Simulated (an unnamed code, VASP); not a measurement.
# Cross-check of CdSe (Cadmoselite) between VASP and the unnamed code, part 3 of 3

Wanted: the spread between two codes on one cell, functional and k mesh.  Valence electrons are named where the data sets of a main pair hold unlike numbers.

VASP 6.6.1 and the unnamed code.

So far. Step 3 (VASP: band structure, HSE06): Spin-orbit coupling is off here; it would split degenerate levels, and it lifts a valence top of Se p states by about 0.1 eV. Step 4 (Differences): The forces differ by 0.9 meV/Å r.m.s., which is 3.5 % of the r.m.s. force of 0.026 eV/Å (both taken over all components). Among the levels compared at these points, filled levels agree within 2 meV and empty ones within 21 meV.

**5. VASP: band structure, HSE03 (continued)**

Level of this step: HSE03; plane waves and PAW (Cd, Se) (VASP).

Numbers of over 12 decimals in the logs are rounded to 6 here.

OUTCAR, selected parts (step 5):

```text
 POSITION                                       TOTAL-FORCE (eV/Angst)
 -----------------------------------------------------------------------------------
     -0.00000      2.48203      0.00000         0.000000      0.000000      0.045930
      2.14950      1.24101      3.50500        -0.000000     -0.000000      0.045930
     -0.00000      2.48203      2.64130         0.000000     -0.000000     -0.045930
      2.14950      1.24101      6.14630        -0.000000      0.000000     -0.045930
 -----------------------------------------------------------------------------------
    total drift:                                0.000024      0.000008     -0.000243

  FREE ENERGIE OF THE ION-ELECTRON SYSTEM (eV)
  ---------------------------------------------------
  free  energy   TOTEN  =       -13.2019242168 eV

  energy  without entropy=      -13.2019242168  energy(sigma->0) =      -13.20192422

[... 2 parts as in an earlier step ...]

[... 1 further part left out ...]
[key lines of the parts left out:]
E-fermi :   0.6143
```

**6. The unnamed code: band structure, HSE03**

The same cell, functional, mesh and smearing now go to the unnamed code, which takes its cutoff from its data sets.

Contents of input.yaml:

```yaml
crystal:
  lattice:
    - [4.299, 0.0, 0.0]
    - [-2.1495, 3.7230432109, 0.0]
    - [0.0, 0.0, 7.01]
  atoms:
    - { symbol: Cd, position: [0.3333333333, 0.6666666667, 0.0] }
    - { symbol: Cd, position: [0.6666666667, 0.3333333333, 0.5] }
    - { symbol: Se, position: [0.3333333333, 0.6666666667, 0.37679] }
    - { symbol: Se, position: [0.6666666667, 0.3333333333, 0.87679] }
hamiltonian:
  xc: { exchange: pbe, correlation: pbe, exx: { coeff: 0.25, omega: 0.3 } }
  pseudopotentials: { kind: paw }
kpoints:
  mp_grid: { grid: [4, 4, 2] }
  band_path:
    path:
      - [0.0, 0.0, 0.0]
      - [0.4, 0.0, 0.0]
      - [0.4, 0.2, 0.0]
      - [0.2, 0.2, 0.0]
      - [0.0, 0.0, 0.1]
      - [0.0, 0.0, 0.5]
      - [0.4, 0.0, 0.5]
      - [0.4, 0.2, 0.5]
      - [0.2, 0.2, 0.5]
      - [0.5, 0.0, 0.4]
      - [0.33333, 0.33333, 0.0]
      - [0.33333, 0.33333, 0.5]
    npoints: 1
scf:
  occupations: { method: gaussian, width: 0.02 }
  n_extra_bands: 8
output:
  forces: true
  stress: true
  eigenvalues: true
```

Command:

```
$ dft run input.yaml --threads 4 --pin off --max-ram 9216MiB --backend cpu --events-out ev --progress --plain --runs-dir out
```

The program printed:

```text
[...]
Crystal: 4 atoms, lattice volume = 112.198 Å³
Basis set: ecut = 420 eV, 2189 PW (Γ), exchange–correlation on 60×60×96 points (8 copies of the dense FFT grid, shifted against one another)
Bands: 44, of which v1, the nominal top of the filled ones, is band 36 counted from 1 (35 counted from 0)
Symmetry: 12 space group operations
[...]
k-points: 8 of 32
[...]
--- Band table (eV; the first three rows and the last of 8) ---
  k-point 0: bands = [... 32 lower, 6.2414, 7.0133, 7.0507, 7.0507, 8.5081, 10.0323, 13.7341, 13.7341, ... 4 higher]
  k-point 1: bands = [... 32 lower, 6.6285, 6.6285, 6.6285, 6.6285, 10.2136, 10.2136, 13.7102, 13.7102, ... 4 higher]
  k-point 2: bands = [... 32 lower, 4.8662, 5.6055, 6.5222, 6.6370, 10.4264, 11.3202, 12.9959, 13.7690, ... 4 higher]
  k-point 7: bands = [... 32 lower, 4.8801, 4.8801, 5.7940, 5.7940, 11.5774, 11.5774, 13.3921, 13.3921, ... 4 higher]
[key lines of the parts left out:]
Free energy (F): -27460.102318 eV
Fermi energy:    7.779482 eV
P = ⅓ Tr σ = 2.0400 GPa (20.400 kbar)
```

Elapsed: 27 s, on 4 threads of Intel Xeon 6975P-C (Granite Rapids), shared host; peak memory 1.2 GiB; 93 s of CPU time.

**7. Side by side**

What differs besides the data sets and the points named for the pairs above, as far as they apply: the data sets hold 72 valence electrons in the unnamed code (on its default PAW (the set named soft_2) files) and 36 in VASP. Total energies have different zeros and are not compared.

Both answers:

| quantity | unnamed code | VASP | difference |
| --- | --- | --- | --- |
| gap over the path points (eV) | 1.457 | 1.458 | -0.001 |

Forces (eV/Å; atoms numbered as in POSCAR):

| atom | unnamed code x, y, z | VASP x, y, z |
| --- | --- | --- |
| Cd1 | 0.000, 0.000, 0.044 | 0.000, 0.000, 0.046 |
| Cd2 | 0.000, 0.000, 0.044 | 0.000, 0.000, 0.046 |
| Se3 | 0.000, 0.000, -0.044 | 0.000, 0.000, -0.046 |
| Se4 | 0.000, 0.000, -0.044 | 0.000, 0.000, -0.046 |

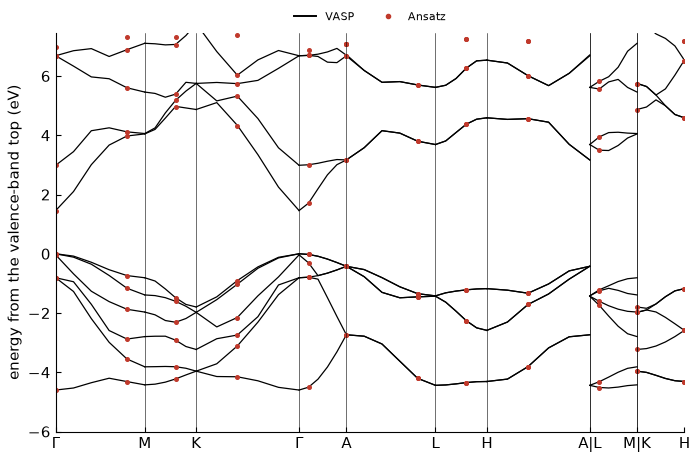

Bands from VASP (lines) and levels from the unnamed code (dots). Dots without a line are higher empty bands that the VASP plot leaves out.

Levels at points of the path, from each program's valence-band top (eV; 4 filled, then empty):

| k (reciprocal lattice) | unnamed code | VASP |
| --- | --- | --- |
| 0.000 0.000 0.000 | -0.81 -0.04 0.00 0.00 1.46 2.98 6.68 | -0.81 -0.04 0.00 0.00 1.46 2.99 6.68 |
| 0.400 0.000 0.000 | -2.88 -1.88 -1.16 -0.74 3.97 4.11 5.60 | -2.88 -1.87 -1.16 -0.74 3.98 4.12 5.60 |
| 0.400 0.200 0.000 | -2.92 -2.31 -1.61 -1.49 4.96 5.17 5.38 | -2.92 -2.31 -1.60 -1.49 4.97 5.18 5.39 |
| 0.200 0.200 0.000 | -2.74 -2.15 -1.03 -0.91 4.33 5.31 5.74 | -2.74 -2.15 -1.03 -0.91 4.33 5.32 5.74 |
| 0.000 0.000 0.100 | -0.79 -0.31 -0.02 -0.02 1.71 3.00 6.70 | -0.79 -0.31 -0.02 -0.02 1.71 3.00 6.70 |
| 0.000 0.000 0.500 | -0.42 -0.42 -0.42 -0.42 3.16 3.16 6.66 | -0.42 -0.42 -0.42 -0.42 3.17 3.17 6.68 |
| 0.400 0.000 0.500 | -1.46 -1.46 -1.35 -1.35 3.79 3.79 5.69 | -1.45 -1.45 -1.35 -1.35 3.80 3.80 5.70 |
| 0.400 0.200 0.500 | -2.26 -2.26 -1.22 -1.22 4.37 4.37 6.26 | -2.26 -2.26 -1.22 -1.22 4.37 4.37 6.27 |
| 0.200 0.200 0.500 | -1.71 -1.71 -1.33 -1.33 4.55 4.55 6.00 | -1.71 -1.71 -1.33 -1.33 4.56 4.56 6.01 |
| 0.500 0.000 0.400 | -1.74 -1.60 -1.25 -1.22 3.49 3.94 5.56 | -1.74 -1.60 -1.25 -1.22 3.50 3.94 5.56 |

The forces differ by 0.9 meV/Å r.m.s., which is 3.5 % of the r.m.s. force of 0.027 eV/Å (both taken over all components). Among the levels compared at these points, filled levels agree within 1 meV and empty ones within 20 meV.

**8. Summary of results**

- largest difference of a filled level at the path points (band structure, HSE06): 1.7 meV
- largest difference of a filled level at the path points (band structure, HSE03): 1.3 meV

What this shows: The largest difference of a filled level at the path points is 1.7 meV (band structure, HSE06), within the 80 meV picked in this series as the mark of a large difference. The data sets hold unlike numbers of valence electrons (72 in the unnamed code and 36 in VASP), so part of the differences comes from the potentials. How closely two codes agree says nothing of how well the functional describes the real material.

[Lines on the potential files, build, host, timing and source positions are cut from VASP's logs without a mark.]

[Logs are printed without paths, hosts, clocks, repeated set-up lines and the standing remarks that a program may print on its own settings, such as how far it seeks lower states.]

[Hosts, paths, dates, database ids (printed as entryN), source tags and the programs' standing remarks are cut or masked in the printed files.]
